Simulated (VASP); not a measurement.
**Geometry relaxation, with input and output: GdN (part 1 of 3)**

System: GdN (4 atoms in the cell).
Method: Kohn-Sham DFT of a periodic cell, PBE, VASP PAW PBE potentials, recommended, spin-polarised (VASP 6.6.1).

The structure derives from an entry of the Crystallography Open Database.

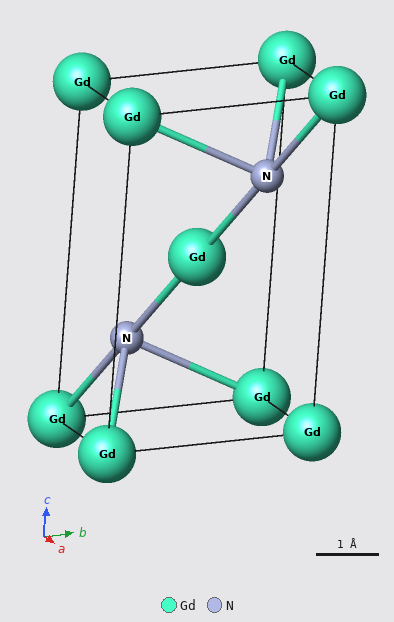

The starting structure (ball-and-stick view of the reduced cell, seen slightly off an axis). Near neighbours in the crystal (not all of them lie inside the picture): Gd has 6 N at 2.49 Å; N has 6 Gd at 2.49 Å.

### Results in brief

| quantity | value |
| --- | --- |
| outcome | converged |
| space group (tolerance 0.01 Å) | Fm-3m (225) |
| electrons treated | 46 |
| free energy | −46.4251 eV |
| Fermi energy | 3.596 eV |
| gap on the k-point mesh | 0.20 eV |
| net moment of the cell | 0.00 μB |
| pressure | −0.03 GPa |
| final volume | 62.04 Å³ |
| largest force (length of the vector) at the end | under 0.001 eV/Å |
| final cell | a = 6.113 Å, b = 6.113 Å, c = 6.113 Å, α = 33.52°, β = 33.52°, γ = 33.52° |
| hardware | 2 threads of Intel Xeon @ 2.50GHz (Skylake/Cascade Lake), 64 GiB of memory available, shared host |
| wall time | 1.7 h (CPU time 3.4 h) |
| peak memory | 0.93 GiB |

### Notes

Semilocal DFT without U tends to delocalise the f electrons of such compounds and to underestimate the gap.

### INCAR
```
PREC = Accurate
ENCUT = 600
EDIFF = 1E-7
ISMEAR = 1
SIGMA = 0.1
LREAL = False
LASPH = True
NELM = 150
ALGO = Normal
ISIF = 3
LWAVE = False
LCHARG = False
ISPIN = 2
MAGMOM = 7 -7 0 0
LORBIT = 11
LMAXMIX = 6
GGA = PE
IBRION = 2
NSW = 90
EDIFFG = -0.005
AMIX = 0.2
BMIX = 1E-4
AMIX_MAG = 0.8
BMIX_MAG = 1E-4
KPAR = 2
```

### KPOINTS
```
Automatic mesh
0
Gamma
  12 12 12
```

### POSCAR
```
GdN                                     
1.0
   -2.4953183328     -2.4953183328      4.9880875446
   -4.9880875446     -2.4953183328      2.4953183328
   -2.4953183328     -4.9880875446      2.4953183328
  Gd              N             
     2     2
Direct
     0.0000000000000000    0.0000000000000000    0.0000000000000000
     0.5000000000000000    0.5000000000000000    0.5000000000000000
     0.2500000000000000    0.2500000000000000    0.2500000000000000
     0.7500000000000000    0.7500000000000000    0.7500000000000000
```

Run as:
```bash
cat potpaw_PBE.64/Gd/POTCAR potpaw_PBE.64/N/POTCAR > POTCAR
mpirun -np 2 vasp_std > vasp.out
```

### OSZICAR
```
N       E                     dE             d eps       ncg     rms          rms(c)
DAV:   1     0.364446251726E+03    0.36445E+03   -0.17952E+04 27396   0.968E+03
DAV:   2     0.645055630674E+02   -0.29994E+03   -0.28380E+03 31368   0.586E+02
DAV:   3    -0.303983846636E+02   -0.94904E+02   -0.91483E+02 38610   0.444E+02
DAV:   4    -0.453432639252E+02   -0.14945E+02   -0.14808E+02 38568   0.172E+02
DAV:   5    -0.478979439562E+02   -0.25547E+01   -0.25426E+01 39936   0.469E+01    0.628E+01
DAV:   6    -0.445848243820E+02    0.33131E+01   -0.55450E+01 36404   0.183E+02    0.143E+02
DAV:   7    -0.457087404779E+02   -0.11239E+01   -0.11277E+01 36108   0.312E+01    0.962E+01
DAV:   8    -0.460381093677E+02   -0.32937E+00   -0.15831E+00 40261   0.111E+01    0.762E+01
DAV:   9    -0.463159938166E+02   -0.27788E+00   -0.10541E+00 36713   0.319E+01    0.744E+01
DAV:  10    -0.464670217749E+02   -0.15103E+00   -0.15157E+00 37050   0.913E+00    0.565E+01
DAV:  11    -0.464554830450E+02    0.11539E-01   -0.18117E-01 40136   0.930E+00    0.466E+01
DAV:  12    -0.464229795658E+02    0.32503E-01   -0.14754E-01 38888   0.659E+00    0.369E+01
DAV:  13    -0.464227590500E+02    0.22052E-03   -0.75043E-02 37917   0.774E+00    0.342E+01
DAV:  14    -0.464418712076E+02   -0.19112E-01   -0.10937E-01 40533   0.711E+00    0.335E+01
DAV:  15    -0.464471988071E+02   -0.53276E-02   -0.89899E-02 39597   0.188E+00    0.377E+01
DAV:  16    -0.464572545857E+02   -0.10056E-01   -0.80526E-03 40088   0.428E+00    0.393E+01
DAV:  17    -0.464805928893E+02   -0.23338E-01   -0.24197E-02 40461   0.578E+00    0.416E+01
DAV:  18    -0.464851324623E+02   -0.45396E-02   -0.25134E-02 37633   0.809E-01    0.436E+01
DAV:  19    -0.464867292169E+02   -0.15968E-02   -0.16683E-03 40696   0.442E-01    0.441E+01
DAV:  20    -0.464865558396E+02    0.17338E-03   -0.46767E-04 34364   0.118E-01    0.443E+01
DAV:  21    -0.464882353718E+02   -0.16795E-02   -0.20272E-04 40616   0.288E-01    0.450E+01
DAV:  22    -0.464887258547E+02   -0.49048E-03   -0.15452E-04 39181   0.654E-02    0.461E+01
DAV:  23    -0.464839052391E+02    0.48206E-02   -0.41376E-04 38448   0.832E-01    0.444E+01
DAV:  24    -0.464617351356E+02    0.22170E-01   -0.11830E-02 39553   0.428E+00    0.376E+01
DAV:  25    -0.464353161898E+02    0.26419E-01   -0.40966E-02 40626   0.640E+00    0.269E+01
DAV:  26    -0.464261694370E+02    0.91468E-02   -0.46045E-02 40789   0.429E+00    0.182E+01
DAV:  27    -0.464282037018E+02   -0.20343E-02   -0.31825E-02 40596   0.113E+00    0.121E+01
DAV:  28    -0.464261686218E+02    0.20351E-02   -0.38837E-03 40672   0.194E+00    0.744E+00
DAV:  29    -0.464249769815E+02    0.11916E-02   -0.37329E-03 40774   0.192E+00    0.513E+00
DAV:  30    -0.464249902392E+02   -0.13258E-04   -0.46177E-03 40546   0.712E-01    0.367E+00
DAV:  31    -0.464251281598E+02   -0.13792E-03   -0.16254E-03 29634   0.178E-01    0.264E+00
DAV:  32    -0.464251209686E+02    0.71912E-05   -0.48634E-04 40277   0.242E-01    0.209E+00
DAV:  33    -0.464250927487E+02    0.28220E-04   -0.25052E-04 40664   0.137E-01    0.125E+00
DAV:  34    -0.464251001731E+02   -0.74245E-05   -0.72621E-05 40488   0.862E-02    0.107E+00
DAV:  35    -0.464250939354E+02    0.62377E-05   -0.28361E-05 40056   0.744E-02    0.649E-01
DAV:  36    -0.464250961381E+02   -0.22026E-05   -0.39148E-05 40752   0.473E-02    0.107E-01
DAV:  37    -0.464250951555E+02    0.98255E-06   -0.12236E-05 33002   0.594E-02    0.849E-02
DAV:  38    -0.464250953631E+02   -0.20755E-06   -0.31815E-06 30984   0.160E-02    0.555E-02
DAV:  39    -0.464250951966E+02    0.16651E-06   -0.19836E-07 21888   0.224E-02    0.403E-02
DAV:  40    -0.464250952059E+02   -0.93096E-08   -0.28711E-07 22272   0.313E-02
   1 F= -.46425095E+02 E0= -.46425175E+02  d E =-.464251E+02  mag=    -0.0000
       N       E                     dE             d eps       ncg     rms          rms(c)
DAV:   1    -0.464255125618E+02   -0.41737E-03   -0.86114E-03 36832   0.752E+00    0.159E+00
DAV:   2    -0.464253759814E+02    0.13658E-03   -0.32232E-03 38692   0.184E+00    0.564E-01
DAV:   3    -0.464251988345E+02    0.17715E-03   -0.38398E-04 33965   0.105E+00    0.303E-01
DAV:   4    -0.464251380838E+02    0.60751E-04   -0.21237E-04 40601   0.590E-01    0.258E-01
DAV:   5    -0.464251365102E+02    0.15736E-05   -0.92814E-05 40792   0.154E-01    0.122E-01
DAV:   6    -0.464251237606E+02    0.12750E-04   -0.18692E-05 40715   0.160E-01    0.182E-01
DAV:   7    -0.464251131971E+02    0.10564E-04   -0.10016E-05 36928   0.152E-01    0.133E-01
DAV:   8    -0.464251112833E+02    0.19138E-05   -0.91527E-06 40694   0.692E-02    0.158E-01
DAV:   9    -0.464251065845E+02    0.46988E-05   -0.62020E-06 32952   0.183E-01    0.350E-02
DAV:  10    -0.464251054829E+02    0.11016E-05   -0.95899E-06 40388   0.127E-01    0.238E-02
DAV:  11    -0.464251057438E+02   -0.26082E-06   -0.63413E-06 38464   0.403E-02    0.169E-02
DAV:  12    -0.464251059022E+02   -0.15844E-06   -0.17130E-06 39087   0.217E-02    0.260E-02
DAV:  13    -0.464251059094E+02   -0.71677E-08   -0.33809E-07 21800   0.736E-03
   2 F= -.46425106E+02 E0= -.46425184E+02  d E =-.107035E-04  mag=    -0.0000
       N       E                     dE             d eps       ncg     rms          rms(c)
DAV:   1    -0.464251689257E+02   -0.63024E-04   -0.12139E-03 36712   0.283E+00    0.610E-01
DAV:   2    -0.464251508810E+02    0.18045E-04   -0.45730E-04 38718   0.692E-01    0.220E-01
DAV:   3    -0.464251246430E+02    0.26238E-04   -0.53522E-05 33440   0.402E-01    0.118E-01
DAV:   4    -0.464251153981E+02    0.92449E-05   -0.31015E-05 40552   0.233E-01    0.906E-02
DAV:   5    -0.464251149800E+02    0.41807E-06   -0.13264E-05 40596   0.591E-02    0.419E-02
DAV:   6    -0.464251132437E+02    0.17362E-05   -0.26016E-06 40751   0.583E-02    0.633E-02
DAV:   7    -0.464251118292E+02    0.14145E-05   -0.97822E-07 29104   0.537E-02    0.347E-02
DAV:   8    -0.464251114455E+02    0.38370E-06   -0.12848E-06 35753   0.301E-02    0.533E-02
DAV:   9    -0.464251108675E+02    0.57806E-06   -0.77245E-07 28176   0.532E-02    0.133E-02
DAV:  10    -0.464251106332E+02    0.23427E-06   -0.12454E-06 33134   0.530E-02    0.113E-02
DAV:  11    -0.464251107378E+02   -0.10455E-06   -0.11501E-06 31466   0.197E-02    0.128E-02
DAV:  12    -0.464251107969E+02   -0.59134E-07   -0.41892E-07 21215   0.811E-03
   3 F= -.46425111E+02 E0= -.46425190E+02  d E =-.155910E-04  mag=     0.0000
```

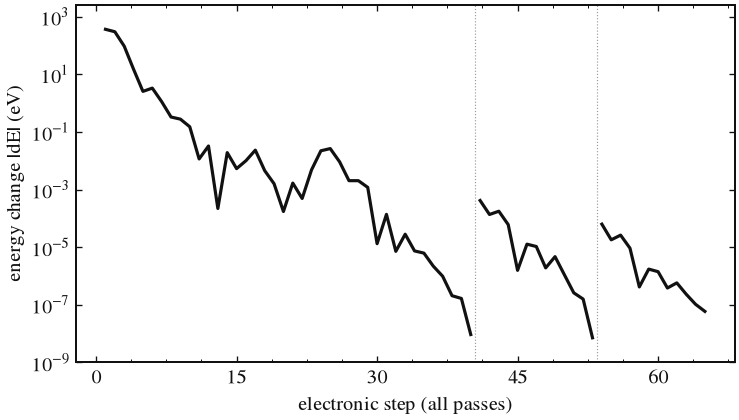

Convergence of the self-consistent field: energy change |dE| against the electronic step. Each stretch between dotted lines is the SCF of one geometry step of a relaxation. The 3 ionic steps take 12 to 40 electronic steps each.

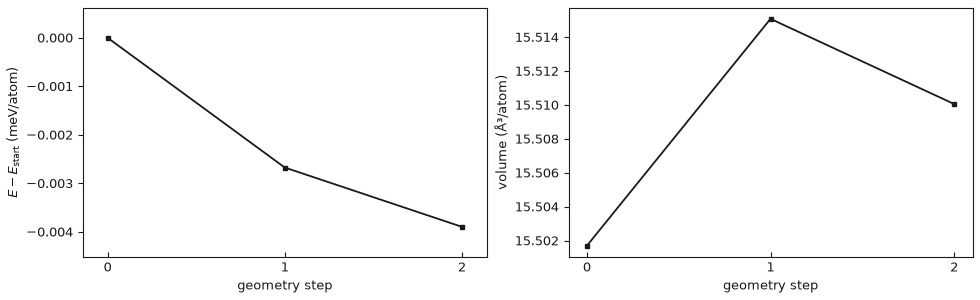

Progress of the relaxation, step by step (steps are counted from 0). The atoms keep their places (all moves are under 0.005 Å). The cell stays as it was. The space group stays Fm-3m (No. 225). After 2 geometry steps the energy has fallen by next to nothing (0.0 meV per atom). All forces vanish by symmetry, so only the cell relaxes.

### Parts of OUTCAR
```
PREC = Accurate
   ENCUT = 600
   EDIFF = 1E-7
   ISMEAR = 1
   LREAL = False
   LASPH = True
   NELM = 150
   ISIF = 3
   ISPIN = 2
   LORBIT = 11
   GGA = PE
   IBRION = 2
   NSW = 90
   EDIFFG = -0.005
   AMIX = 0.2
   AMIX_MAG = 0.8

 ion  position               nearest neighbor table
   1  0.000  0.000  0.000-   4 2.49   4 2.49   3 2.49   3 2.49   4 2.49   3 2.49   2 3.53   2 3.53
                             2 3.53   2 3.53   2 3.53   2 3.53
   2  0.500  0.500  0.500-   3 2.49   3 2.49   4 2.49   4 2.49   3 2.49   4 2.49   1 3.53   1 3.53
                             1 3.53   1 3.53   1 3.53   1 3.53
   3  0.250  0.250  0.250-   1 2.49   1 2.49   2 2.49   2 2.49   1 2.49   2 2.49
   4  0.750  0.750  0.750-   2 2.49   2 2.49   1 2.49   1 2.49   2 2.49   1 2.49

  LATTYP: Found a trigonal (rhomboedric) cell.
 ALAT       =     6.1101754898
 COS(alpha) =     0.8335603566

  Lattice vectors:

 A1 = (  -2.4953183328,  -2.4953183328,   4.9880875446)
 A2 = (  -4.9880875446,  -2.4953183328,   2.4953183328)
 A3 = (  -2.4953183328,  -4.9880875446,   2.4953183328)

Analysis of symmetry for initial positions (statically):
=====================================================================
 Subroutine PRICEL returns following result:

  LATTYP: Found a trigonal (rhomboedric) cell.
 ALAT       =     3.5271107582
 COS(alpha) =     0.5005109764

  Lattice vectors:

 A1 = (   0.0012745605,   2.4940437723,  -2.4940437723)
 A2 = (   2.4940437723,   2.4940437723,  -0.0012745605)
 A3 = (   2.4940437723,   0.0012745605,  -2.4940437723)

   2 primitive cells build up your supercell.

 Routine SETGRP: Setting up the symmetry group for a
 trigonal (rhombohedral) supercell.

 Subroutine GETGRP returns: Found 12 space group operations
 (whereof 12 operations were pure point group operations)
 out of a pool of 12 trial point group operations.

The static configuration has the point symmetry D_3d.

Analysis of symmetry for dynamics (positions and initial velocities):
=====================================================================
 Subroutine PRICEL returns following result:

  LATTYP: Found a trigonal (rhomboedric) cell.
 ALAT       =     3.5271107582
 COS(alpha) =     0.5005109764

  Lattice vectors:

 A1 = (   0.0012745605,   2.4940437723,  -2.4940437723)
 A2 = (   2.4940437723,   2.4940437723,  -0.0012745605)
 A3 = (   2.4940437723,   0.0012745605,  -2.4940437723)

   2 primitive cells build up your supercell.

 Routine SETGRP: Setting up the symmetry group for a
 trigonal (rhombohedral) supercell.

 Subroutine GETGRP returns: Found 12 space group operations
 (whereof 12 operations were pure point group operations)
 out of a pool of 12 trial point group operations.

The dynamic configuration has the point symmetry D_3d.

Analysis of structural, dynamic, and magnetic symmetry:
=====================================================================
 Subroutine PRICEL returns following result:

  LATTYP: Found a trigonal (rhomboedric) cell.
 ALAT       =     3.5271107582
 COS(alpha) =     0.5005109764

  Lattice vectors:

 A1 = (   0.0012745605,   2.4940437723,  -2.4940437723)
 A2 = (   2.4940437723,   2.4940437723,  -0.0012745605)
 A3 = (   2.4940437723,   0.0012745605,  -2.4940437723)

   2 primitive cells build up your supercell.

 Routine SETGRP: Setting up the symmetry group for a
 trigonal (rhombohedral) supercell.

 Subroutine GETGRP returns: Found 12 space group operations
 (whereof 12 operations were pure point group operations)
 out of a pool of 12 trial point group operations.

The overall configuration has the point symmetry D_3d.

 Subroutine INISYM returns: Found 12 space group operations
 (whereof 12 operations are pure point group operations),
 and found     2 'primitive' translations

----------------------------------------------------------------------------------------

                                     Primitive cell

  volume of cell :      31.0034

  direct lattice vectors                    reciprocal lattice vectors
     0.001274560  2.494043772 -2.494043772    -0.200631380  0.200528902 -0.200528902
     2.494043772  2.494043772 -0.001274561     0.200528902  0.200528902  0.200631380
     2.494043772  0.001274561 -2.494043772     0.200528902 -0.200631380 -0.200528902

  length of vectors
     3.527110758  3.527110758  3.527110758     0.347385422  0.347385422  0.347385422

  position of ions in fractional coordinates (direct lattice)
     0.000000000  0.000000000  0.000000000
     0.500000000  0.500000000  0.500000000

  ion indices of the primitive-cell ions
   primitive index   ion index
                 1           1
                 2           3
```
